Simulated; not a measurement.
**H3S+ (triplet): one geometry, many settings at distance S1–H3 = 1.694 Å**

What do other methods and options give for H3S+ (triplet) at this geometry, and how long do they take?

Method: the settings change from run to run; program: unnamed code, Gaussian basis.

23 further runs of the same task are left out: 1 for a mislabelled method, 16 that didn't finish, 6 set aside as unsound or not needed.

## 1. What is computed

The geometry derives from a PBE0/def2-TZVP stationary point (not a proven minimum). One bond is set to the value named and the two fragments are kept rigid.

4 atoms, charge 1, spin multiplicity 3.

Atoms are counted from 1 here; the program's logs count them from 0.

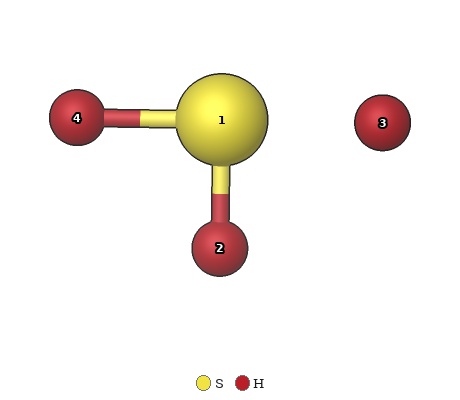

The structure; sulfur yellow, hydrogen red; atoms are numbered from 1 in the order of the file.

## 2. NEVPT2(2,5)/cc-pVDZ

in.yaml

```yaml
crystal:
  periodic: [false, false, false]
  atoms:
    - {symbol: S, position_ang: [0.000000, -0.039110, -0.004995]}
    - {symbol: H, position_ang: [0.000000, 1.318370, -0.004995]}
    - {symbol: H, position_ang: [0.000000, -0.036981, 1.689004]}
    - {symbol: H, position_ang: [0.000000, -0.037199, -1.525122]}
basis:
  gaussian: {orbitals: cc-pVDZ}
total_charge: 1
magnetization: {spin_polarized: false, initial_magnetization: 2}
hamiltonian: {pseudopotentials: {relativity: none}}
correlation: {method: sc_nevpt2, electrons: outside_noble_gas, active_space: {window: {electrons: 2, orbitals: 5}}}
```

On the command line:

```bash
dft run in.yaml --threads 1 --pin off --events-out ev --progress --plain --max-ram 2393MiB
```

Output:

```text
Functional definition: HF
  name "HF"
  cite "Fock, Z. Phys. 61, 126 (1930) doi:10.1007/BF01340294"
  parent pbe
  exchange = exact_x
  correlation = 0
326 factors; integrals over basis functions are off by at most 1.7e-3 eV
mean field evaluation 1: about -10851.5793 eV, gradient 8.6e0 eV
mean field evaluation 2: about -10851.6080 eV, gradient 8.6e0 eV
mean field evaluation 4: about -10852.0751 eV, gradient 1.1e0 eV
mean field evaluation 8: about -10852.1275 eV, gradient 1.1e-1 eV
mean field -10852.12784302 eV, -398.8083423944 hartree, gradient 5.2e-6 eV, S^2 2.000000; 0 other end points of the search recorded, 0 dependent functions left out
reference -10852.12784302 eV, -398.8083423944 hartree; 10, 8 occupied and 23, 25 virtual orbitals, 326 factors
state -10852.16059036 eV, -398.8095458370 hartree
state -10852.16059036 eV, -398.8095458370 hartree; corrected -10855.84101202 eV, -398.9447988384 hartree
WARN: 1 active orbitals are nearly empty or full. The corrections depend on them more than the energy does, and are more stable in an active space without them
Total energy: -10855.84101202 eV, -398.9447988384 hartree
```

Wall time 3.4 s (1 thread of AMD EPYC, shared host).

From the report: 12 determinants; active occupations 1.00, 1.00, 0.00, 0.00, 0.00. The report marks this result as in doubt.

## 3. HF/def2-SVPD

in.yaml

```yaml
crystal:
  periodic: [false, false, false]
  atoms:
    - {symbol: S, position_ang: [0.000000, -0.039110, -0.004995]}
    - {symbol: H, position_ang: [0.000000, 1.318370, -0.004995]}
    - {symbol: H, position_ang: [0.000000, -0.036981, 1.689004]}
    - {symbol: H, position_ang: [0.000000, -0.037199, -1.525122]}
basis:
  gaussian: {orbitals: def2-SVPD, fitting: {mean_field: def2-universal-jkfit}}
total_charge: 1
magnetization: {spin_polarized: false, initial_magnetization: 2}
hamiltonian: {xc: hf}
output: {orbitals: {seedname: orbitals}}
```

Same command.

Output:

```text
Functional definition: HF
  name "HF"
  cite "Fock, Z. Phys. 61, 126 (1930) doi:10.1007/BF01340294"
  parent pbe
  exchange = exact_x
  correlation = 0
182 factors; integrals over basis functions are off by at most 5.1e-1 eV
mean field evaluation 1: about -10848.2704 eV, gradient 9.0e0 eV
mean field evaluation 2: about -10848.7114 eV, gradient 2.5e0 eV
mean field evaluation 4: about -10848.8038 eV, gradient 6.5e-1 eV
mean field evaluation 8: about -10848.8293 eV, gradient 1.4e-5 eV
mean field -10848.82927685 eV, -398.6871223237 hartree, gradient 1.4e-5 eV, S^2 2.000000; 0 other end points of the search recorded, 0 dependent functions left out
reference -10848.82927685 eV, -398.6871223237 hartree; 10, 8 occupied and 41, 43 virtual orbitals, 182 factors
Total energy: -10848.82927685 eV, -398.6871223237 hartree
```

It took 1.1 s on 1 thread of AMD EPYC, shared host.

## 4. CCSD(T) on UHF/6-31G*

in.yaml

```yaml
crystal:
  periodic: [false, false, false]
  atoms:
    - {symbol: S, position_ang: [0.000000, -0.039110, -0.004995]}
    - {symbol: H, position_ang: [0.000000, 1.318370, -0.004995]}
    - {symbol: H, position_ang: [0.000000, -0.036981, 1.689004]}
    - {symbol: H, position_ang: [0.000000, -0.037199, -1.525122]}
basis:
  gaussian: {orbitals: "6-31G*"}
total_charge: 1
magnetization: {spin_polarized: true, initial_magnetization: 2}
hamiltonian: {pseudopotentials: {relativity: none}}
correlation: {method: ccsd_t, electrons: outside_noble_gas}
```

The command is unchanged.

Output:

```text
Functional definition: HF
  name "HF"
  cite "Fock, Z. Phys. 61, 126 (1930) doi:10.1007/BF01340294"
  parent pbe
  exchange = exact_x
  correlation = 0
262 factors; integrals over basis functions are off by at most 9.6e-4 eV
mean field evaluation 1: about -10850.6099 eV, gradient 8.4e0 eV
mean field evaluation 2: about -10850.6475 eV, gradient 8.4e0 eV
mean field evaluation 4: about -10851.4519 eV, gradient 1.5e0 eV
mean field evaluation 8: about -10851.5010 eV, gradient 1.3e-1 eV
mean field evaluation 16: about -10851.2637 eV, gradient 3.3e0 eV
mean field -10851.50154399 eV, -398.7853263298 hartree, gradient 2.1e-6 eV, S^2 2.057186; 0 other end points of the search recorded, 0 dependent functions left out
5 core orbitals not correlated: weight in the atoms' cores, before any rotation towards them, 1.000 or more for the frozen orbitals, at most 0.000 for the correlated occupied ones
reference -10851.50154399 eV, -398.7853263298 hartree; 5, 3 occupied and 15, 17 virtual orbitals, 262 factors
second order -2.79613480 eV of doubles, -0.00000000 eV of singles
cycle   1  -3.30543179 eV  change   -5.1e-1 eV  update   5.9e-2
cycle   2  -3.55912312 eV  change   -2.5e-1 eV  update   2.9e-2
cycle   3  -3.59288396 eV  change   -3.4e-2 eV  update   1.1e-2
cycle   4  -3.59598273 eV  change   -3.1e-3 eV  update   3.4e-3
cycle   5  -3.59657079 eV  change   -5.9e-4 eV  update   1.3e-3
cycle   6  -3.59689762 eV  change   -3.3e-4 eV  update   6.9e-4
cycle   7  -3.59709409 eV  change   -2.0e-4 eV  update   2.3e-4
cycle   8  -3.59704572 eV  change    4.8e-5 eV  update   5.6e-5
cycle   9  -3.59704068 eV  change    5.0e-6 eV  update   2.0e-5
cycle  10  -3.59704671 eV  change   -6.0e-6 eV  update   7.2e-6
perturbative correction -0.08379998 eV, -0.0030795926 hartree
Total energy: -10855.18239068 eV, -398.9205949506 hartree
```

It took 2.1 s on 1 thread of AMD EPYC, shared host.

From the report: ⟨S²⟩ of the determinant 2.057 (pure triplet: 2.00); correlation -3.6808 eV; T1 0.018; largest double amplitude 0.09.

## 5. BCCD(T) on ROHF/6-31G*

in.yaml

```yaml
crystal:
  periodic: [false, false, false]
  atoms:
    - {symbol: S, position_ang: [0.000000, -0.039110, -0.004995]}
    - {symbol: H, position_ang: [0.000000, 1.318370, -0.004995]}
    - {symbol: H, position_ang: [0.000000, -0.036981, 1.689004]}
    - {symbol: H, position_ang: [0.000000, -0.037199, -1.525122]}
basis:
  gaussian: {orbitals: "6-31G*", fitting: {mean_field: def2-universal-jkfit}}
total_charge: 1
magnetization: {spin_polarized: false, initial_magnetization: 2}
correlation: {method: bccd_t, electrons: outside_noble_gas}
accuracy: high
```

The command is unchanged.

Output:

```text
Functional definition: HF
  name "HF"
  cite "Fock, Z. Phys. 61, 126 (1930) doi:10.1007/BF01340294"
  parent pbe
  exchange = exact_x
  correlation = 0
182 factors; integrals over basis functions are off by at most 1.4e-1 eV
mean field evaluation 1: about -10850.6501 eV, gradient 8.8e0 eV
mean field evaluation 2: about -10851.0293 eV, gradient 2.3e0 eV
mean field evaluation 4: about -10851.1185 eV, gradient 6.8e-1 eV
mean field evaluation 8: about -10851.1463 eV, gradient 3.7e-8 eV
mean field -10851.14627389 eV, -398.7722703942 hartree, gradient 3.7e-8 eV, S^2 2.000000; 0 other end points of the search recorded, 0 dependent functions left out
mean field evaluation 16: about -10850.6494 eV, gradient 8.4e0 eV
5 core orbitals not correlated: weight in the atoms' cores, before any rotation towards them, 1.000 or more for the frozen orbitals, at most 0.000 for the correlated occupied ones
reference -10851.14627389 eV, -398.7722703942 hartree; 5, 3 occupied and 15, 17 virtual orbitals, 182 factors
second order -2.98455493 eV of doubles, -0.16668630 eV of singles
cycle   1  -3.70863957 eV  change   -5.5e-1 eV  update   6.0e-2
cycle   2  -3.92599729 eV  change   -2.2e-1 eV  update   3.0e-2
cycle   3  -3.95130658 eV  change   -2.5e-2 eV  update   1.4e-2
cycle   4  -3.95253844 eV  change   -1.2e-3 eV  update   7.9e-3
cycle   5  -3.95093486 eV  change    1.6e-3 eV  update   2.7e-3
cycle   6  -3.95045282 eV  change    4.8e-4 eV  update   7.7e-4
cycle   7  -3.95046438 eV  change   -1.2e-5 eV  update   2.6e-4
cycle   8  -3.95026902 eV  change    2.0e-4 eV  update   7.6e-5
cycle   9  -3.95023218 eV  change    3.7e-5 eV  update   2.5e-5
cycle  10  -3.95023752 eV  change   -5.3e-6 eV  update   8.7e-6
cycle  11  -3.95023661 eV  change    9.1e-7 eV  update   3.5e-6
cycle  12  -3.95023623 eV  change    3.8e-7 eV  update   1.3e-6
cycle  13  -3.95023615 eV  change    8.1e-8 eV  update   4.5e-7
cycle  14  -3.95023654 eV  change   -4.0e-7 eV  update   1.5e-7
cycle  15  -3.95023656 eV  change   -1.5e-8 eV  update   6.7e-8
cycle  16  -3.95023656 eV  change   9.5e-10 eV  update   3.7e-8
cycle  17  -3.95023659 eV  change   -3.0e-8 eV  update   2.3e-8
cycle  18  -3.95023661 eV  change   -1.7e-8 eV  update   5.3e-8
cycle  19  -3.95023661 eV  change   -6.4e-9 eV  update   2.3e-8
cycle  20  -3.95023661 eV  change   -1.1e-9 eV  update   6.9e-9
cycle  21  -3.95023661 eV  change  -4.3e-10 eV  update   2.2e-9
cycle  22  -3.95023661 eV  change  -1.4e-10 eV  update  7.9e-10
perturbative correction -0.08652413 eV, -0.0031797033 hartree
Total energy: -10855.18303463 eV, -398.9206186154 hartree
```

It took 2.4 s on 1 thread of AMD EPYC, shared host.

From the report: correlation -4.0368 eV; largest double amplitude 0.09.

## 6. BCCD/cc-pVDZ

in.yaml

```yaml
crystal:
  periodic: [false, false, false]
  atoms:
    - {symbol: S, position_ang: [0.000000, -0.039110, -0.004995]}
    - {symbol: H, position_ang: [0.000000, 1.318370, -0.004995]}
    - {symbol: H, position_ang: [0.000000, -0.036981, 1.689004]}
    - {symbol: H, position_ang: [0.000000, -0.037199, -1.525122]}
basis:
  gaussian: {orbitals: cc-pVDZ}
total_charge: 1
magnetization: {spin_polarized: true, initial_magnetization: 2}
hamiltonian: {xc: {name: r2SCAN}}
correlation: {method: bccd, electrons: valence}
output: {forces: true}
```

The command is unchanged.

Output:

```text
Functional definition: r2SCAN
  name "r2SCAN"
  cite "Furness, Kaplan, Ning, Perdew & Sun, J. Phys. Chem. Lett. 11, 8208 (2020) doi:10.1021/acs.jpclett.0c02405"
  cite "Furness, Kaplan, Ning, Perdew & Sun, J. Phys. Chem. Lett. 11, 9248 (2020) doi:10.1021/acs.jpclett.0c03077"
  parent r2scan
  parameter k0 = 0.174
  parameter k1 = 0.065
  parameter a1 = 4.9479
  exchange = r2scan_x(k0 = k0, k1 = k1, a1 = a1)
  correlation = r2scan_c
326 factors; integrals over basis functions are off by at most 1.7e-3 eV
mean field evaluation 1: about -10869.3191 eV, gradient 1.2e1 eV
mean field evaluation 2: about -10869.3132 eV, gradient 1.2e1 eV
mean field evaluation 4: about -10870.3204 eV, gradient 1.2e0 eV
mean field evaluation 8: about -10870.3324 eV, gradient 5.3e-2 eV
mean field evaluation 16: about -10870.3324 eV, gradient 1.4e-6 eV
mean field -10870.33242502 eV, -399.4773484435 hartree, gradient 1.5e-6 eV, S^2 2.016259; 0 other end points of the search recorded, 0 dependent functions left out
5 core orbitals not correlated: weight in the atoms' cores, before any rotation towards them, 1.000 or more for the frozen orbitals, at most 0.000 for the correlated occupied ones
reference -10852.22912131 eV, -398.8120643029 hartree; 5, 3 occupied and 23, 25 virtual orbitals, 326 factors
second order -3.57458691 eV of doubles, -0.14110219 eV of singles
cycle   1  -4.17621681 eV  change   -4.6e-1 eV  update   5.0e-2
cycle   2  -4.35721148 eV  change   -1.8e-1 eV  update   2.1e-2
cycle   3  -4.38111404 eV  change   -2.4e-2 eV  update   7.7e-3
cycle   4  -4.38325295 eV  change   -2.1e-3 eV  update   3.2e-3
cycle   5  -4.38337916 eV  change   -1.3e-4 eV  update   9.9e-4
cycle   6  -4.38352525 eV  change   -1.5e-4 eV  update   2.4e-4
cycle   7  -4.38358622 eV  change   -6.1e-5 eV  update   1.1e-4
cycle   8  -4.38360841 eV  change   -2.2e-5 eV  update   5.5e-5
cycle   9  -4.38361399 eV  change   -5.6e-6 eV  update   2.0e-5
cycle  10  -4.38362167 eV  change   -7.7e-6 eV  update   7.5e-6
cycle  11  -4.38362220 eV  change   -5.3e-7 eV  update   3.2e-6
the calculation of the forces begins
Total energy: -10856.61274351 eV, -398.9731594476 hartree
Atom 0 at     0.000000    -0.039110    -0.004995 Å, force    -0.000000    -0.207010    -0.926509 eV/Å
Atom 1 at     0.000000     1.318370    -0.004995 Å, force     0.000000     0.231316     0.095139 eV/Å
Atom 2 at     0.000000    -0.036981     1.689004 Å, force    -0.000000     0.029183     0.031616 eV/Å
Atom 3 at     0.000000    -0.037199    -1.525122 Å, force    -0.000000    -0.053489     0.799754 eV/Å
Dipole moment:     0.000000     0.221366    -0.090448 e Å
```

It took 8.5 s on 1 thread of AMD EPYC, shared host.

From the report: ⟨S²⟩ of the determinant 2.016 (pure triplet: 2.00); correlation -4.3836 eV; largest double amplitude 0.08.

[end of part 1 of 2]
